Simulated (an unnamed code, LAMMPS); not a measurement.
**A ladder of settings on amorphous 63SiO2-37Rb2O (mol %) (105 atoms)**

One fixed geometry of amorphous 63SiO2-37Rb2O (mol %) (105 atoms) is solved on a ladder of settings. A setting counts as converged where the r.m.s. difference of forces stays under 1 % of the r.m.s. force.

Calculated with the unnamed code; Kohn-Sham DFT, PBE, PAW (set soft_2), plane waves.

## 1. Starting point

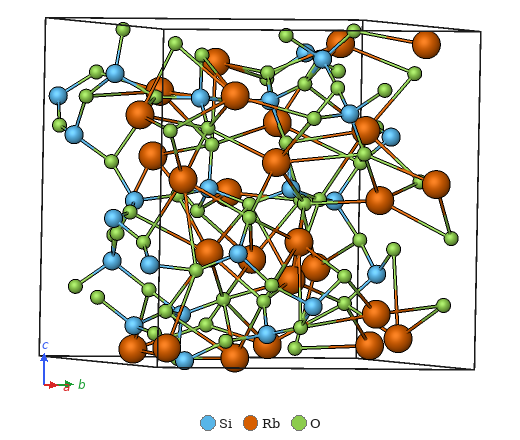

The starting structure, seen slightly off an axis (silicon blue, rubidium orange, oxygen green). Some periodic images of atoms are drawn too.

The cell holds 105 atoms: 22 Si, 26 Rb and 57 O. Its edges and angles: a = 11.991 Å, b = 11.991 Å, c = 11.991 Å, α = 90.0°, β = 90.0°, γ = 90.0°. 105 atoms (22 Si, 26 K, 57 O) placed at random at 2.46 g/cm³, melted at 5000 K for 10 ps at fixed volume with the Morse and Coulomb pair potential with partial charges (Pedone, Malavasi, Menziani, Cormack and Segre, J. Phys. Chem. B 110, 11780 (2006)). Quenched from 5000 K to 300 K at 10 K/ps and fixed volume, held 10 ps at zero pressure, then minimised at fixed cell. Then K was replaced by Rb and the cell scaled by 1.013 (the potential has no terms for the new elements, so the cell is a start for a DFT relaxation).

Before any run, some limits are plain. The quench rate of 10 K/ps is many orders above laboratory rates, so the cell is likely richer in defects and strain than a real sample. The network of bonds at the start is that of the classical potential that made the cell, and needn't be the one that DFT or experiment would give. Only the Γ point is sampled in the main run, in a cell whose shortest periodic width is 12 Å.

## 2. Making the structure

A classical potential makes the cell.

This step: classical MD, Morse and Coulomb pair potential with partial charges (Pedone, Malavasi, Menziani, Cormack and Segre, J. Phys. Chem. B 110, 11780 (2006)) (LAMMPS 22 Jul 2025 - Update 4).

The input, in.lmp:

```
# melt-quench of Si22K26O57
units metal
atom_style charge
boundary p p p
region box block 0 11.9820 0 11.9820 0 11.9820
create_box 3 box
mass 1 28.0850   # Si
mass 2 39.0983   # K
mass 3 15.9990   # O
create_atoms 1 random 22 636213 NULL overlap 1.5 maxtry 2000
create_atoms 2 random 26 636220 NULL overlap 1.5 maxtry 2000
create_atoms 3 random 57 636227 NULL overlap 1.5 maxtry 2000
pair_style hybrid/overlay pedone 5.5 coul/long 8.0
pair_coeff * * coul/long
pair_coeff 1 3 pedone 0.340554 2.006700 2.100000 1   # Si-O
pair_coeff 2 3 pedone 0.011612 2.062605 3.305308 5   # K-O
pair_coeff 3 3 pedone 0.042395 1.379316 3.618701 22   # O-O
set type 1 charge 2.4
set type 2 charge 0.6
set type 3 charge -1.2
kspace_style pppm 1.0e-4
neigh_modify delay 0 every 1 check yes
thermo_style custom step time temp pe press density
thermo_modify norm yes
timestep 0.002
thermo 100
min_style cg
minimize 1e-4 1e-4 200 2000
reset_timestep 0
velocity all create 5000 636214 mom yes dist gaussian
fix lim all nve/limit 0.05
fix lan all langevin 5000 5000 0.2 636215 zero yes
thermo 500
run 1000 post no
# [... 10 lines left out ...]
thermo 1666
fix md all npt temp 300 300 0.2 iso 0 0 2
run 5000 post no
unfix md
thermo 100
min_style cg
minimize 0 1e-3 2000 20000
write_dump all custom glass.dump id type xs ys zs modify sort id
```

The run is started by

```bash
> lmp -in in.lmp -log none -nocite
```

Numbers of over 12 decimals in the logs are rounded to 6 here.

The program printed:

```text
LAMMPS (22 Jul 2025 - Update 4)
Created orthogonal box = (0 0 0) to (11.982 11.982 11.982)
Created 22 atoms
Created 26 atoms
Created 57 atoms
PPPM initialization ...
  G vector (1/distance) = 0.37346094
  grid = 12 12 12
  estimated relative force accuracy = 6.7794178e-05
   Step          Time           Temp          PotEng         Press         Density
         0   0              0             -1.6684714      496619.98      2.4580031
        90   0.18           0             -12.236299      8258.5222      2.4580031
Minimization stats:
  Stopping criterion = energy tolerance
  Energy initial, next-to-last, final =
     -1.66847136254791  -12.2352505174331  -12.2362992513537
  Force two-norm initial, final = 289.23866 2.355436
  Iterations, force evaluations = 90 108
   Step          Time           Temp          PotEng         Press         Density
         0   0              5000          -12.236299      49993.399      2.4580031
       500   1              2531.9083     -11.979677      46328.622      2.4580031
      1000   2              2152.4616     -12.046598      44371.089      2.4580031
   Step          Time           Temp          PotEng         Press         Density
[... 2 lines left out ...]
      2499   4.998          5170.8106     -11.753709      74237.721      2.4580031
      3332   6.664          5002.7611     -11.68386       47724.799      2.4580031
      4165   8.33           5159.8037     -11.611669      61324.521      2.4580031
      4998   9.996          4701.4391     -11.55762       69446.25       2.4580031
      5831   11.662         4555.6302     -11.577024      117619.55      2.4580031
[... 1 line left out ...]
   Step          Time           Temp          PotEng         Press         Density
[... 12 lines left out ...]
   Step          Time           Temp          PotEng         Press         Density
[... 3 lines left out ...]
    244902   489.804        330.90755     -12.3787        5824.2425      2.5003307
    246000   492            285.44114     -12.372176      8253.5625      2.549409
   Step          Time           Temp          PotEng         Press         Density
    246000   492            285.44114     -12.372178      8252.3457      2.549409
    246025   492.05         285.44114     -12.414063     -92.1773        2.549409
Minimization stats:
  Stopping criterion = linesearch alpha is zero
  Energy initial, next-to-last, final =
     -12.3721782267504   -12.414063078065   -12.414063078065
  Force two-norm initial, final = 12.917456 0.49984015
  Iterations, force evaluations = 25 81
```

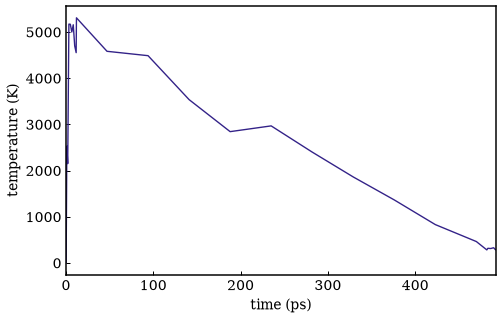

Temperature against time.

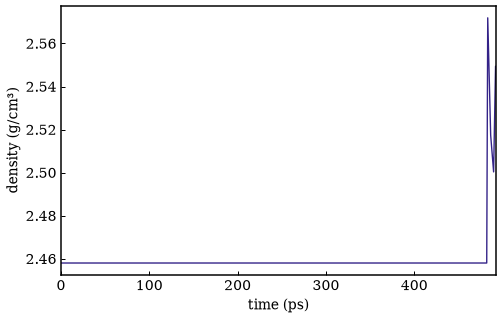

Density against time.

## 3. Plane-wave single point

The first run fixes the reference, at a cutoff of 420 eV.

The input, input.yaml:

```yaml
crystal:
  lattice:
    - [11.99094, 0.0, 0.0]
    - [0.0, 11.99094, 0.0]
    - [0.0, 0.0, 11.99094]
  atoms:
    - { symbol: Si, position: [0.28932, 0.41722, 0.50746] }
    - { symbol: Si, position: [0.45758, 0.54154, 0.77384] }
    - { symbol: Si, position: [0.72859, 0.44547, 0.09113] }
    - { symbol: Si, position: [0.96871, 0.49929, 0.18219] }
    - { symbol: Si, position: [0.90711, 0.62668, 0.75095] }
    - { symbol: Si, position: [0.68154, 0.2042, 0.01038] }
    - { symbol: Si, position: [0.44653, 0.13034, 0.10516] }
    - { symbol: Si, position: [0.92738, 0.2755, 0.33548] }
    - { symbol: Si, position: [0.5553, 0.2854, 0.78317] }
    - { symbol: Si, position: [0.46133, 0.61148, 0.51332] }
    - { symbol: Si, position: [0.05236, 0.80244, 0.90349] }
    - { symbol: Si, position: [0.4039, 0.90858, 0.26161] }
    - { symbol: Si, position: [0.34411, 0.16254, 0.47182] }
    - { symbol: Si, position: [0.28659, 0.33932, 0.13406] }
    - { symbol: Si, position: [0.6814, 0.62169, 0.90478] }
    - { symbol: Si, position: [0.01925, 0.03733, 0.76955] }
    - { symbol: Si, position: [0.56721, 0.01454, 0.42583] }
    - { symbol: Si, position: [0.43216, 0.06103, 0.84995] }
    - { symbol: Si, position: [0.15244, 0.16745, 0.28709] }
    - { symbol: Si, position: [0.28841, 0.81436, 0.47328] }
    - { symbol: Si, position: [0.2586, 0.00028, 0.66266] }
    - { symbol: Si, position: [0.79451, 0.0462, 0.29667] }
    - { symbol: Rb, position: [0.48323, 0.60983, 0.24519] }
    - { symbol: Rb, position: [0.59949, 0.90682, 0.0779] }
    - { symbol: Rb, position: [0.20672, 0.65964, 0.70099] }
    - { symbol: Rb, position: [0.98005, 0.87606, 0.54626] }
    - { symbol: Rb, position: [0.76617, 0.52646, 0.36598] }
    - { symbol: Rb, position: [0.24407, 0.62746, 0.04572] }
    - { symbol: Rb, position: [0.77954, 0.15235, 0.54835] }
    - { symbol: Rb, position: [0.14346, 0.48556, 0.87644] }
    - { symbol: Rb, position: [0.41397, 0.77732, 0.94258] }
    - { symbol: Rb, position: [0.79566, 0.90549, 0.95366] }
    - { symbol: Rb, position: [0.52769, 0.81991, 0.6903] }
    - { symbol: Rb, position: [0.03969, 0.33184, 0.59493] }
    - { symbol: Rb, position: [0.0409, 0.27972, 0.02302] }
    - { symbol: Rb, position: [0.8639, 0.28011, 0.80032] }
    - { symbol: Rb, position: [0.02449, 0.57581, 0.48771] }
    - { symbol: Rb, position: [0.2166, 0.96032, 0.04434] }
    - { symbol: Rb, position: [0.75051, 0.45648, 0.60044] }
    - { symbol: Rb, position: [0.25028, 0.27119, 0.79242] }
    - { symbol: Rb, position: [0.47079, 0.44106, 0.01305] }
    - { symbol: Rb, position: [0.19577, 0.59153, 0.29635] }
    - { symbol: Rb, position: [0.83174, 0.74979, 0.15686] }
    - { symbol: Rb, position: [0.95569, 0.04494, 0.05635] }
    - { symbol: Rb, position: [0.69784, 0.04309, 0.73672] }
    - { symbol: Rb, position: [0.741, 0.78832, 0.49007] }
    - { symbol: Rb, position: [0.52485, 0.33363, 0.32444] }
    - { symbol: Rb, position: [0.03839, 0.85321, 0.26874] }
    - { symbol: O, position: [0.1785, 0.42354, 0.43812] }
    - { symbol: O, position: [0.26321, 0.33829, 0.0036] }
    - { symbol: O, position: [0.85088, 0.17227, 0.28306] }
    - { symbol: O, position: [0.88714, 0.68229, 0.63176] }
    - { symbol: O, position: [0.39907, 0.24726, 0.147] }
    - { symbol: O, position: [0.74231, 0.31053, 0.07072] }
    - { symbol: O, position: [0.05567, 0.14292, 0.84215] }
    - { symbol: O, position: [0.38326, 0.51109, 0.46486] }
    - { symbol: O, position: [0.78034, 0.98078, 0.18274] }
    - { symbol: O, position: [0.06797, 0.49917, 0.09734] }
    - { symbol: O, position: [0.56856, 0.60923, 0.82799] }
    - { symbol: O, position: [0.30861, 0.88876, 0.35917] }
    - { symbol: O, position: [0.29367, 0.10682, 0.58515] }
    - { symbol: O, position: [0.45177, 0.59761, 0.64968] }
    - { symbol: O, position: [0.60437, 0.26981, 0.91193] }
    - { symbol: O, position: [0.19257, 0.27014, 0.20379] }
    - { symbol: O, position: [0.58238, 0.14459, 0.08713] }
    - { symbol: O, position: [0.39961, 0.09597, 0.97927] }
    - { symbol: O, position: [0.86875, 0.33, 0.44127] }
    - { symbol: O, position: [0.58597, 0.60853, 0.47389] }
    - { symbol: O, position: [0.1752, 0.74933, 0.47202] }
    - { symbol: O, position: [0.64088, 0.46562, 0.18661] }
    - { symbol: O, position: [0.76504, 0.12529, 0.95025] }
    - { symbol: O, position: [0.78928, 0.63096, 0.82342] }
    - { symbol: O, position: [0.67055, 0.07173, 0.35926] }
    - { symbol: O, position: [0.68633, 0.50348, 0.97438] }
    - { symbol: O, position: [0.18475, 0.79753, 0.89496] }
    - { symbol: O, position: [0.4114, 0.02692, 0.18737] }
    - { symbol: O, position: [0.52726, 0.97058, 0.85937] }
    - { symbol: O, position: [0.25587, 0.14266, 0.37188] }
    [... 21 atom lines left out ...]
    - { symbol: O, position: [0.46954, 0.17623, 0.78254] }
    - { symbol: O, position: [0.95122, 0.3742, 0.24401] }
    - { symbol: O, position: [0.96801, 0.59672, 0.27281] }
    - { symbol: O, position: [0.04551, 0.21091, 0.36061] }
    - { symbol: O, position: [0.00887, 0.80301, 0.02828] }
    - { symbol: O, position: [0.25972, 0.43509, 0.63638] }
kpoints:
  mp_grid: { grid: [1, 1, 1] }
hamiltonian:
  xc: pbe
scf:
  occupations: { method: fixed }
output:
  forces: true
  stress: true
  populations: true
  dos:
    method: { smearing: { sigma: 0.15 } }
    de: 0.1
    projected: { site_lists: { O: [O], Rb: [Rb], Si: [Si] } }
  eigenvalues: true
  write_density: true
  write_potential: true
  volumetric_format: npy
```

The run is started by

```bash
> dft run input.yaml --threads 4 --pin off --max-ram 8192MiB --backend cpu --events-out ev --progress --plain --runs-dir out
```

The program printed:

```text
Engine: dft, x86_64-unknown-linux-gnu
Pseudopotentials: kind: paw
Pseudopotential: Si, paw, valence charge 4, recommended cutoff 420 eV (normal), Si.paw
Pseudopotential: Rb, paw, valence charge 9, recommended cutoff 420 eV (normal), Rb.paw
Pseudopotential: O, paw, valence charge 6, recommended cutoff 420 eV (normal), O.paw
[... 5 lines on functional and potentials left out ...]
Crystal: 105 atoms, lattice volume = 1724.089 Å³
Basis set: ecut = 420 eV, 33641 PW (Γ), exchange–correlation on 162×162×162 points (8 copies of the dense FFT grid, shifted against one another)
Bands: 437, of which v1, the nominal top of the filled ones, is band 332 counted from 1 (331 counted from 0)
Symmetry: 1 space group operations
Space group: P1 (ITA 1), of the structure as read, at distance tolerance 1.2e-4 Å
k-points: 1
[... 7 lines on functional and potentials left out ...]
Initial density: superposition of atomic densities (neutral atoms: chi_scale 0, normalization atom), corrected by the library's trained network
Initial wavefunctions: pseudopotential atomic-orbital guess
Functional: x = pbe(κ = 0.804, μ = 0.219515), c = pbe(β = 0.066725)
SCF iter   1: F=—  HF=-131382.663227 eV  |F-HF|=—  |Δ(HF+E_count)|=         —  Δρ=2.03e-3  dr2=1.21e-1  ethr=1.77e-3  ⟨swp⟩=5.0  Hψ=1649  notcnv=0  defer=103
preconditioner: auto → Resta (q_TF=auto, 2.327 Å⁻¹)  ε∞=3.2  [insulator: Δε(μ)=3.006 eV  Ē_g=14.838 eV  n_scr=364 (ndim 8)  ℏωp=22.1 eV  f_vac=0.091  ε∞_Penn≈3.2]
SCF iter   2: F=—  HF=-131382.651513 eV  |F-HF|=—  |Δ(HF+E_count)|=   1.17e-2  Δρ=1.08e-3  dr2=2.85e-2  ethr=1.83e-5  ⟨swp⟩=2.0  Hψ=657  notcnv=0  defer=103
SCF iter   3: F=—  HF=-131382.650373 eV  |F-HF|=—  |Δ(HF+E_count)|=   1.14e-3  Δρ=5.56e-4  dr2=8.28e-3  ethr=4.28e-6  ⟨swp⟩=2.0  Hψ=671  notcnv=0  defer=103
SCF iter   4: F=—  HF=-131382.649271 eV  |F-HF|=—  |Δ(HF+E_count)|=   1.10e-3  Δρ=1.70e-4  dr2=7.17e-4  ethr=1.25e-6  ⟨swp⟩=2.0  Hψ=609  notcnv=0  defer=103
SCF iter   5: F=—  HF=-131382.649312 eV  |F-HF|=—  |Δ(HF+E_count)|=   4.13e-5  Δρ=1.11e-4  dr2=1.67e-4  ethr=1.08e-7  ⟨swp⟩=2.0  Hψ=643  notcnv=0  defer=103
SCF iter   6: F=—  HF=-131382.649314 eV  |F-HF|=—  |Δ(HF+E_count)|=   1.76e-6  Δρ=3.07e-5  dr2=1.57e-5  ethr=2.51e-8  ⟨swp⟩=2.0  Hψ=645  notcnv=0  defer=99
SCF iter   7: F=—  HF=-131382.654075 eV  |F-HF|=—  |Δ(HF+E_count)|=   4.76e-3  Δρ=1.22e-5  dr2=2.37e-6  ethr=2.36e-9  ⟨swp⟩=2.0  Hψ=769  notcnv=0  defer=98
SCF iter   8: F=—  HF=-131382.654077 eV  |F-HF|=—  |Δ(HF+E_count)|=   1.45e-6  Δρ=7.95e-6  dr2=8.96e-7  ethr=3.57e-10  ⟨swp⟩=2.0  Hψ=645  notcnv=0  defer=98
SCF iter   9: F=-131382.654077 eV  HF=-131382.654077 eV  |F-HF|=4.19e-8  |Δ(HF+E_count)|=   5.75e-8  Δρ=1.70e-6  dr2=4.82e-8  ethr=1.51e-11  ⟨swp⟩=20.0  Hψ=4487  notcnv=0
SCF 1 converged in 9 iterations: F = -131382.654077 eV  dr2 = 4.82e-8
  greatest PAW one-centre occupation: 0.974 electrons in one spin orbital (limit 2), on the Rb atom at site 23 (counted from 0), in its partial waves of l = 0
SCF converged after 9 iterations
Free energy (F): -131382.654077 eV
Harris-Foulkes:  -131382.654077 eV  (|F-HF|=4.19e-8)
Internal energy: -131382.654077 eV  (E = F + TS)
E sigma→0 (E₀):  -131382.654077 eV
Fermi energy:    5.721585 eV
--- Per-component energies (eV) ---
  E_band       = -2619.754404
  E_kinetic    = 16228.366255
  E_local      = -40548.876367  (includes V_loc(G=0)·N_el)
  E_nonlocal   = 7780.371968
  E_hartree    = 13554.032098
  E_xc         = -8914.776735
  E_vxc        = -10087.988980  (∫ρ·V_xc dr)
  E_paw        = -88401.890401  (= ΣΔE_a)
  E_vpaw       = -3099.834275  (= ΣTr[D̂ρ^β])
  E_aug_tail   = 0.144600  (compensation charges beyond the density's cutoff)
  E_ewald      = -31080.025496
  E_smearing   = -0.000000  (= −TS)
  E_closure    = 0.000000  (closes the sum)
  Σ components = -131382.654077   (vs F -131382.654077, Δ=0.00e0)
--- Forces (eV/Å), atoms counted from 1 ---
  atom   1  Si    -0.68974489     0.07253126     1.17149094
  atom   2  Si     1.58845704    -0.59039873    -0.44927383
  atom   3  Si     0.13229082     0.15205145    -0.39224801
  atom   4  Si    -0.87797406    -0.98246771     0.25448691
  atom   5  Si    -0.13299770     0.24873964     0.49067234
  atom   6  Si    -1.85730158     1.38737536    -1.06078985
  atom   7  Si     0.30322418     0.21150230    -0.89691747
  atom   8  Si     0.11293866    -0.46867355    -0.95182813
  atom   9  Si     0.57915940    -0.47018203     1.43235185
  atom  10  Si    -1.20448561    -0.73257386     0.81050514
  atom  11  Si     0.02992779     0.25149349    -0.88735044
  atom  12  Si     0.79639766     0.45952470     1.25640193
  atom  13  Si    -0.60204908    -0.13527330    -0.25865082
  atom  14  Si    -0.11442759    -1.65669336     0.17007995
[...]
atom 104  O     -0.68184124     0.24551902     1.26906949
  atom 105  O     -0.05812072     0.09586924     1.11011265
  max |Σ_I F_I| component: 7.26e-5 eV/Å
--- Stress (GPa, compression-positive) ---
        6.270117       0.445094      -0.107904
        0.445093       3.650233       0.293585
       -0.107906       0.293584       6.152915
  P = ⅓ Tr σ = 5.3578 GPa (53.578 kbar)
--- Band table (eV) ---
  k-point 0: bands = ["-21.0903", "-21.0519", "-21.0123", "-20.9044", [... 421 levels ...], "13.6143", "13.6222", "13.6617", "13.7182", "13.7215", "13.7709", "13.8076", "13.8381", "13.8721", "13.9172", "13.9510", "13.9828"]
--- Löwdin populations: 105 sites ---
  site symbol       q [e]
     0     Si      2.4100
     1     Si      2.3673
     2     Si      2.3479
[...]
104      O      7.0129
  spilling = 0.010955 (of n_electrons = 664.000000)
```

Wall time 26 s (4 threads of AMD EPYC 7R43, shared host); peak memory 2.4 GiB.

In the SCF lines HF is the Harris–Foulkes energy and dr2 the Hartree energy of the density residual, in eV; the loop may stop once dr2 is under the threshold and the program's other checks hold. Hψ counts applications of the Hamiltonian.

Numbers from this run:

* free energy: -131382.6541 eV
* free energy per atom: -1251.2634 eV/atom
* SCF cycles: 9
* pressure: 5.358 GPa
* r.m.s. force component: 0.604 eV/Å
* longest force: 2.549 eV/Å
* Fermi energy: 5.722 eV
* gap (highest filled to lowest empty level): 2.776 eV
* spilling of the projection: 0.01095

The r.m.s. force component of 0.60 eV/Å and the pressure of 5.4 GPa set the scale for the differences below.

## 4. Functional LDA

LDA has no gradient correction and tends to overbind.

This step: Kohn-Sham DFT, LDA, PAW (set soft_2), plane waves (unnamed code).

input.yaml, the sections that differ from step 3:

```yaml
hamiltonian:
  xc: lda
output:
  forces: true
  stress: true
  populations: true
  dos:
    method: { smearing: { sigma: 0.08 } }
    de: 0.1
    projected: { site_lists: { O: [O], Rb: [Rb], Si: [Si] } }
  eigenvalues: true
# crystal, kpoints, scf: as in step 3
```

The program printed:

```text
[...]
Crystal: 105 atoms, lattice volume = 1724.089 Å³
Basis set: ecut = 420 eV, 33641 PW (Γ)
Bands: 437, of which v1, the nominal top of the filled ones, is band 332 counted from 1 (331 counted from 0)
Symmetry: 1 space group operations
[...]
k-points: 1
[...]
SCF iter   1: F=—  HF=-127591.587485 eV  |F-HF|=—  |Δ(HF+E_count)|=         —  Δρ=1.27e-2  dr2=2.62e0  ethr=1.77e-3  ⟨swp⟩=5.0  Hψ=1661  notcnv=0  defer=103
[...]
SCF iter   9: F=—  HF=-127590.876430 eV  |F-HF|=—  |Δ(HF+E_count)|=   1.89e-7  Δρ=4.72e-6  dr2=3.52e-7  ethr=2.07e-10  ⟨swp⟩=2.0  Hψ=645  notcnv=0  defer=98
SCF iter  10: F=-127590.876430 eV  HF=-127590.876430 eV  |F-HF|=9.17e-9  |Δ(HF+E_count)|=  5.09e-10  Δρ=1.12e-6  dr2=3.37e-8  ethr=1.51e-11  ⟨swp⟩=17.0  Hψ=2985  notcnv=0
SCF 1 converged in 10 iterations: F = -127590.876430 eV  dr2 = 3.37e-8
[...]
SCF converged after 10 iterations
Free energy (F): -127590.876430 eV
[...]
Internal energy: -127590.876430 eV  (E = F + TS)
E sigma→0 (E₀):  -127590.876430 eV
Fermi energy:    5.293232 eV
[...]
Σ components = -127590.876430   (vs F -127590.876430, Δ=0.00e0)
--- Forces (eV/Å), atoms counted from 1 ---
  atom   1  Si    -0.71245704     0.06970892     1.13075082
  atom   2  Si     1.54735789    -0.51962663    -0.37248771
  atom   3  Si     0.09998215     0.17371594    -0.38903958
  atom   4  Si    -0.89592290    -0.96390457     0.24974877
[...]
atom 105  O      0.01162426     0.02872683     0.71876623
  max |Σ_I F_I| component: 3.24e-4 eV/Å
--- Stress (GPa, compression-positive) ---
       -0.081601       0.343014      -0.006566
        0.343013      -2.603816       0.235795
       -0.006566       0.235795      -0.208465
  P = ⅓ Tr σ = -0.9646 GPa (-9.646 kbar)
--- Band table (eV) ---
[...]
--- Löwdin populations: 105 sites ---
  site symbol       q [e]
     0     Si      2.4507
     1     Si      2.4105
     2     Si      2.3904
[...]
104      O      6.9874
  spilling = 0.011400 (of n_electrons = 664.000000)
```

It took 23 s on 4 threads; peak memory 2.2 GiB; 86 s of CPU time.

Forces differ from the reference by 150 meV/Å r.m.s., 25 % of their size; the pressure by -6.3 GPa and the gap by -0.23 eV.

[end of part 1 of 3]

[Logs are printed without paths, hosts, clocks, repeated set-up lines and the standing remarks that a program may print on its own settings, such as how far it seeks lower states.]

[Hosts, paths, dates, database ids (printed as entryN), source tags and the programs' standing remarks are cut or masked in the printed files.]
